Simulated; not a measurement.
Run report: Co₃PdPt₂O₆, single-point calculation

The run: single-point calculation of Co₃PdPt₂O₆ (C2/m, 12 atoms in the cell). Method and program: DFT, PBE, plane waves, PAW, no spin polarisation.

The structure derives from a Materials Project entry.

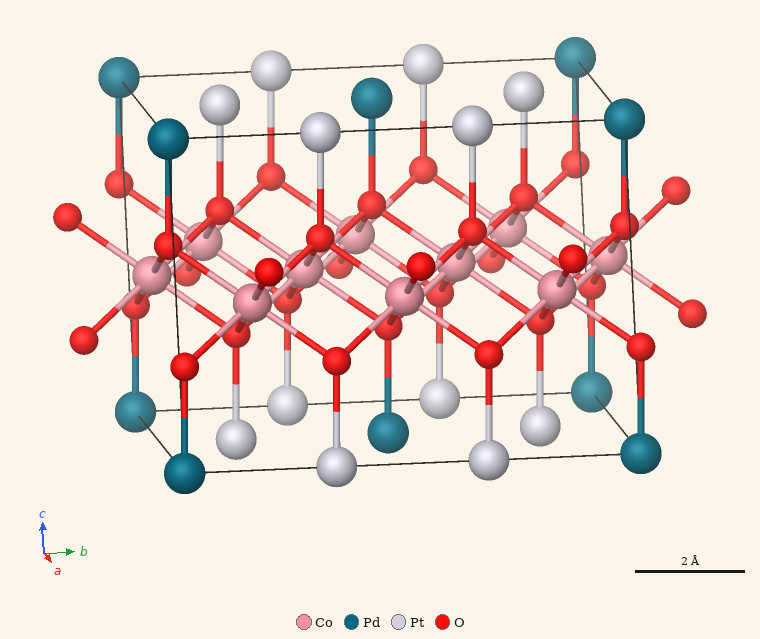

*The structure (ball-and-stick view of the cell 2 times as large as that of the calculation, set on its symmetry axes, seen slightly off an axis; bonded neighbours outside the cell are drawn too).*

Near neighbours in the crystal (not all of them lie inside the picture): Co has 6 O at 1.90 to 1.92 Å; Pd has 2 O at 2.02 Å; Pt has 2 O at 2.01 Å; O has 3 Co at 1.90 to 1.91 Å and 1 Pd at 2.02 Å; O has 3 Co at 1.92 Å and 1 Pt at 2.01 Å.

Input file
```yaml
crystal:
  lattice:
    - [0.0, 4.9485937473, 2.39967e-05]
    - [4.2855538502, 2.4742968737, 1.19983e-05]
    - [0.0, 1.6495023702, -5.9598635857]
  atoms:
    - { symbol: Co, position: [0.5, 0.0, 0.5] }
    - { symbol: Co, position: [0.8337786579, 0.3324426843, 0.5] }
    - { symbol: Co, position: [0.1662213421, 0.6675573157, 0.5] }
    - { symbol: Pd, position: [0.0, 1.0, 1.0] }
    - { symbol: Pt, position: [0.3332180096, 0.3335639808, 0.0] }
    - { symbol: Pt, position: [0.6667819904, 0.6664360192, 0.0] }
    - { symbol: O, position: [0.8865650239, 0.0, 0.3395299359] }
    - { symbol: O, position: [0.2211502152, 0.3336297414, 0.3364933436] }
    - { symbol: O, position: [0.5547799566, 0.6663702586, 0.3364933436] }
    - { symbol: O, position: [0.1134349761, 0.0, 0.6604700641] }
    - { symbol: O, position: [0.4452200434, 0.3336297414, 0.6635066564] }
    - { symbol: O, position: [0.7788497848, 0.6663702586, 0.6635066564] }
basis:
  ecutwfc: 420
kpoints:
  mp_grid: { grid: [8, 8, 6] }
hamiltonian:
  xc: pbe
scf:
  occupations: { method: fermi_dirac, width: 0.01 }
output:
  forces: true
  eigenvalues: true
  stress: true
```

Launch command:
```bash
dft run input.yaml --threads 2 --pin off --max-ram 5120MiB --backend cpu --events-out ev --progress --plain --runs-dir out
```

What the program printed
```
Engine: dft, x86_64-unknown-linux-gnu
Pseudopotentials: kind: paw
Pseudopotential: Co, paw, valence charge 17, recommended cutoff 420 eV (normal), Co.paw
Pseudopotential: Pd, paw, valence charge 18, recommended cutoff 420 eV (normal), Pd.paw
Pseudopotential: Pt, paw, valence charge 18, recommended cutoff 420 eV (normal), Pt.paw
Pseudopotential: O, paw, valence charge 6, recommended cutoff 420 eV (normal), O.paw
Functional definition: PBE
  parameter kappa = 0.804
  parameter beta = 0.06672455060314922
  exchange = pbe_x(kappa = kappa, mu = beta*pi^2/3)
  correlation = pbe_c(beta = beta)
Crystal: 12 atoms, lattice volume = 126.394 Å³
Basis set: ecut = 420 eV, 2471 PW (Γ), exchange–correlation on 72×72×90 points (8 copies of the dense FFT grid, shifted against one another)
Bands: 85, of which v1, the nominal top of the filled ones, is band 71 counted from 1 (70 counted from 0)
Symmetry: 4 space group operations
Space group: C2/m (ITA 12), of the structure as read, at distance tolerance 5.0e-5 Å
k-points: 114 of 384
Non-local potential: Co, projectors of the file, l = 0: 3, l = 1: 2, l = 2: 3, l = 3: 1
Non-local potential: Pd, projectors of the file, l = 0: 2, l = 1: 2, l = 2: 2, l = 3: 1
Non-local potential: Pt, projectors of the file, l = 0: 3, l = 1: 2, l = 2: 2, l = 3: 1
Non-local potential: O, projectors of the file, l = 0: 2, l = 1: 2, l = 2: 1
PAW form: soft (Blöchl's): semilocal exchange-correlation on the pseudo side does not see the compensation charge
PAW one-centre angular grid: Co, 590 points (default); XC on 64 Gauss nodes
PAW one-centre angular grid: Pd, 590 points (default); XC on 64 Gauss nodes
PAW one-centre angular grid: Pt, 590 points (default); XC on 64 Gauss nodes
PAW one-centre angular grid: O, 110 points (default); XC on 64 Gauss nodes
Initial density: superposition of atomic densities (neutral atoms: chi_scale 0, normalization atom), corrected by the library's trained network
Initial wavefunctions: pseudopotential atomic-orbital guess
Functional: x = pbe(κ = 0.804, μ = 0.2195149727645171), c = pbe(β = 0.06672455060314922)
SCF iter   1: F=—  HF=-50797.166921 eV  |F-HF|=—  |Δ(HF+E_count)|=         —  Δρ=7.61e-3  dr2=8.51e-2  ethr=1.77e-3  ⟨swp⟩=6.1  Hψ=32323  notcnv=0  defer=328
preconditioner: auto → Kerker (q_TF=auto, 2.778 Å⁻¹)  [metal: Δε(μ)=0.000 eV  Ē_g=9.682 eV  σ=0.010 eV  W_gap=0.00  n_scr=42 (ndim 8)  ℏωp=31.9 eV  f_vac=0.007  D(μ)=3.01/eV (n_scr^D=20)]
SCF iter   2: F=—  HF=-50797.162715 eV  |F-HF|=—  |Δ(HF+E_count)|=   4.21e-3  Δρ=3.54e-3  dr2=2.68e-2  ethr=6.03e-5  ⟨swp⟩=2.1  Hψ=17079  notcnv=0  defer=585
SCF iter   3: F=—  HF=-50797.160407 eV  |F-HF|=—  |Δ(HF+E_count)|=   2.31e-3  Δρ=7.78e-4  dr2=3.74e-3  ethr=1.90e-5  ⟨swp⟩=2.0  Hψ=10029  notcnv=0  defer=643
SCF iter   4: F=—  HF=-50797.160014 eV  |F-HF|=—  |Δ(HF+E_count)|=   3.93e-4  Δρ=4.23e-4  dr2=4.65e-4  ethr=2.65e-6  ⟨swp⟩=1.9  Hψ=9818  notcnv=0  defer=643
SCF iter   5: F=—  HF=-50797.159906 eV  |F-HF|=—  |Δ(HF+E_count)|=   1.08e-4  Δρ=1.95e-4  dr2=7.89e-5  ethr=3.30e-7  ⟨swp⟩=2.0  Hψ=14274  notcnv=0  defer=643
SCF iter   6: F=—  HF=-50797.159681 eV  |F-HF|=—  |Δ(HF+E_count)|=   2.25e-4  Δρ=6.34e-5  dr2=1.16e-5  ethr=5.60e-8  ⟨swp⟩=2.3  Hψ=13658  notcnv=0  defer=643
SCF iter   7: F=—  HF=-50797.159679 eV  |F-HF|=—  |Δ(HF+E_count)|=   1.49e-6  Δρ=2.67e-5  dr2=1.17e-6  ethr=8.25e-9  ⟨swp⟩=2.3  Hψ=14825  notcnv=0  defer=643
SCF iter   8: F=—  HF=-50797.159679 eV  |F-HF|=—  |Δ(HF+E_count)|=   6.84e-8  Δρ=9.66e-6  dr2=1.55e-7  ethr=8.27e-10  ⟨swp⟩=2.0  Hψ=12729  notcnv=0  defer=643
SCF iter   9: F=-50797.159679 eV  HF=-50797.159679 eV  |F-HF|=1.15e-8  |Δ(HF+E_count)|=   1.53e-9  Δρ=4.77e-6  dr2=2.06e-8  ethr=7.09e-11  ⟨swp⟩=10.0  Hψ=36464  notcnv=0
SCF 1 converged in 9 iterations: F = -50797.159679 eV  dr2 = 2.06e-8
  greatest PAW one-centre occupation: 1.000 electrons in one spin orbital (limit 2), on the Co atom at site 0 (counted from 0), in its partial waves of l = 1
SCF converged after 9 iterations
Free energy (F): -50797.159679 eV
Harris-Foulkes:  -50797.159679 eV  (|F-HF|=1.15e-8)
Internal energy: -50797.158582 eV  (E = F + TS)
E sigma→0 (E₀):  -50797.159131 eV
Entropy (-TS):   -0.001097 eV (-0.091 meV/atom)
Fermi energy:    15.480486 eV
--- Per-component energies (eV) ---
  E_band       = -1505.504232
  E_kinetic    = 4183.806983
  E_local      = -17607.652403  (includes V_loc(G=0)·N_el)
  E_nonlocal   = 2272.281741
  E_hartree    = 7101.363827
  E_xc         = -1604.114102
  E_vxc        = -1987.826592  (∫ρ·V_xc dr)
  E_paw        = -28143.832127  (= ΣΔE_a)
  E_vpaw       = -2568.862884  (= ΣTr[D̂ρ^β])
  E_aug_tail   = 0.015032  (compensation charges beyond the density's cutoff)
  E_ewald      = -16999.027533
  E_smearing   = -0.001097  (= −TS)
  E_closure    = 0.000000  (closes the sum)
  Σ components = -50797.159679   (vs F -50797.159679, Δ=0.00e0)
--- Forces (eV/Å), atoms counted from 1 ---
  atom   1  Co     0.00000000     0.00000000    -0.00000000
  atom   2  Co     0.00824766     0.00000000    -0.00000000
  atom   3  Co    -0.00824766    -0.00000000     0.00000000
  atom   4  Pd     0.00000000     0.00000000     0.00000000
  atom   5  Pt    -0.00420868    -0.00000000     0.00000000
  atom   6  Pt     0.00420868     0.00000000    -0.00000000
  atom   7  O     -0.00000000    -0.00224127    -0.00751200
  atom   8  O      0.00384959     0.00123403    -0.00134420
  atom   9  O     -0.00384959     0.00123403    -0.00134420
  atom  10  O      0.00000000     0.00224127     0.00751200
  atom  11  O      0.00384959    -0.00123403     0.00134420
  atom  12  O     -0.00384959    -0.00123403     0.00134420
  max |Σ_I F_I| component: 6.51e-19 eV/Å
--- Stress (GPa, compression-positive) ---
       -0.090340       0.000000       0.000000
        0.000000      -0.099494       0.002587
        0.000000       0.002587      -0.053480
  P = ⅓ Tr σ = -0.0811 GPa (-0.811 kbar)
--- Band table (eV; the first three rows and the last of 114) ---
  k-point 0: bands = ["-82.9972", "-82.9869", "-80.1533", "-80.1466", "-80.1456", "-69.3143", "-43.4957", "-43.4957", "-43.4835", "-43.4824", "-43.4405", "-43.4397", "-43.3885", "-43.3771", "-43.3763", "-37.6224", "-37.5997", "-37.0736", "-37.0728", "-36.9574", "-36.9568", "-35.3648", "-34.8647", "-34.8638", "-5.8204", "-4.3097", "-4.1174", "-4.0241", "-4.0230", "-3.8289", "6.2814", "7.5758", "7.9092", "8.2613", "8.3035", "8.4033", "8.5381", "8.9456", "9.0535", "9.1475", "9.1598", "9.2234", "9.8709", "9.9129", "10.1114", "10.2307", "11.1748", "12.3097", "12.3106", "12.5370", "12.5492", "12.5821", "12.5831", "12.5917", "12.6052", "12.8255", "12.8705", "13.1913", "13.3198", "13.6228", "13.6301", "13.9047", "13.9152", "14.0092", "14.0195", "14.1085", "14.1768", "14.2292", "14.5964", "14.6233", "15.7073", "16.0041", "16.5384", "16.5992", "16.8194", "17.0983", "17.3326", "17.3327", "18.2740", "21.2076", "22.6253", "22.6384", "23.2027", "23.3164", "23.4320"]
  k-point 1: bands = ["-82.9972", "-82.9869", "-80.1533", "-80.1466", "-80.1456", "-69.3143", "-43.4957", "-43.4956", "-43.4835", "-43.4824", "-43.4405", "-43.4397", "-43.3885", "-43.3771", "-43.3763", "-37.6224", "-37.5997", "-37.0736", "-37.0728", "-36.9574", "-36.9568", "-35.3649", "-34.8647", "-34.8638", "-5.7744", "-4.3097", "-4.1636", "-4.0238", "-4.0230", "-3.8595", "6.5194", "7.5891", "7.8923", "8.1830", "8.2607", "8.5989", "8.6015", "8.8438", "8.9666", "9.1808", "9.1836", "9.2221", "9.9778", "10.0025", "10.0410", "10.1458", "10.7251", "12.1090", "12.1102", "12.5413", "12.5458", "12.5842", "12.5849", "12.5941", "12.5993", "12.8438", "12.8642", "13.2200", "13.2830", "13.6910", "13.6929", "14.0071", "14.0179", "14.0899", "14.0903", "14.1711", "14.2315", "14.3289", "14.5982", "14.6165", "15.7203", "15.9924", "16.5562", "16.5668", "16.8475", "17.0894", "17.2531", "17.2532", "18.4279", "21.1261", "22.6124", "22.6392", "23.2703", "23.3165", "23.3734"]
  k-point 2: bands = ["-82.9972", "-82.9869", "-80.1532", "-80.1466", "-80.1456", "-69.3143", "-43.4957", "-43.4956", "-43.4835", "-43.4824", "-43.4405", "-43.4397", "-43.3885", "-43.3771", "-43.3763", "-37.6224", "-37.5997", "-37.0736", "-37.0728", "-36.9574", "-36.9568", "-35.3649", "-34.8647", "-34.8638", "-5.6694", "-4.3098", "-4.2894", "-4.0235", "-4.0229", "-3.8988", "7.1529", "7.5876", "7.8766", "8.2491", "8.2999", "8.4893", "8.4986", "8.9167", "9.0349", "9.1959", "9.2428", "9.2433", "9.7894", "9.8363", "9.9578", "10.1309", "10.2297", "11.7984", "11.8025", "12.5413", "12.5498", "12.5849", "12.5872", "12.5968", "12.6012", "12.8331", "12.8581", "13.2333", "13.2869", "13.7160", "13.7167", "14.0093", "14.0154", "14.1663", "14.2247", "14.4780", "14.4843", "14.5845", "14.6022", "14.6469", "15.7169", "15.9865", "16.5592", "16.5751", "16.8536", "17.0647", "17.0747", "17.0952", "18.9208", "20.6850", "22.6178", "22.6337", "23.2514", "23.3278", "23.3813"]
  k-point 113: bands = ["-82.9937", "-82.9903", "-80.1502", "-80.1481", "-80.1471", "-69.3143", "-43.5059", "-43.4930", "-43.4776", "-43.4609", "-43.4558", "-43.4443", "-43.3833", "-43.3796", "-43.3790", "-37.6148", "-37.6073", "-37.0836", "-37.0384", "-36.9925", "-36.9448", "-35.3650", "-34.8663", "-34.8639", "-5.0711", "-4.7386", "-4.5866", "-4.0832", "-3.9733", "-3.8344", "7.1645", "7.2483", "7.5825", "7.8012", "7.9186", "8.4146", "8.9007", "8.9553", "9.3591", "9.4808", "9.5423", "9.5865", "10.3168", "10.4968", "10.5012", "10.6300", "10.8002", "10.8923", "10.9159", "11.1076", "11.1107", "12.6645", "12.9454", "12.9898", "13.0248", "13.4076", "13.4612", "13.5885", "13.6035", "13.7319", "13.8367", "14.1254", "14.2126", "14.2422", "14.4317", "14.4546", "14.4674", "14.6181", "14.6528", "14.8406", "15.4533", "15.4906", "15.8859", "16.2119", "16.2804", "16.8364", "16.8705", "17.0613", "18.8945", "19.2002", "19.5477", "22.9540", "24.3469", "24.8010", "25.2801"]
```

Summary

| quantity | value |
| --- | --- |
| outcome | converged |
| space group (tolerance 0.01 Å) | C2/m (12) |
| electrons treated | 141 |
| free energy | −50797.1597 eV |
| Fermi energy | 15.480 eV |
| gap on the k-point mesh | none (metallic) |
| pressure | −0.08 GPa |
| largest force (length of the vector) | 0.008 eV/Å |
| hardware | 2 threads of Intel Xeon (Granite Rapids), 32 GiB of memory available, shared host |
| wall time | 20 s (CPU time 40 s) |
| peak memory | 1.1 GiB |

Settings chosen away from the usual ones: scf.occupations.method set to fermi_dirac (from gaussian); scf.occupations.width set to 0.01 (from 0.1). The run has no spin polarisation, so a magnetic state may lie lower. Spin–orbit coupling is left out, which matters for Pt.
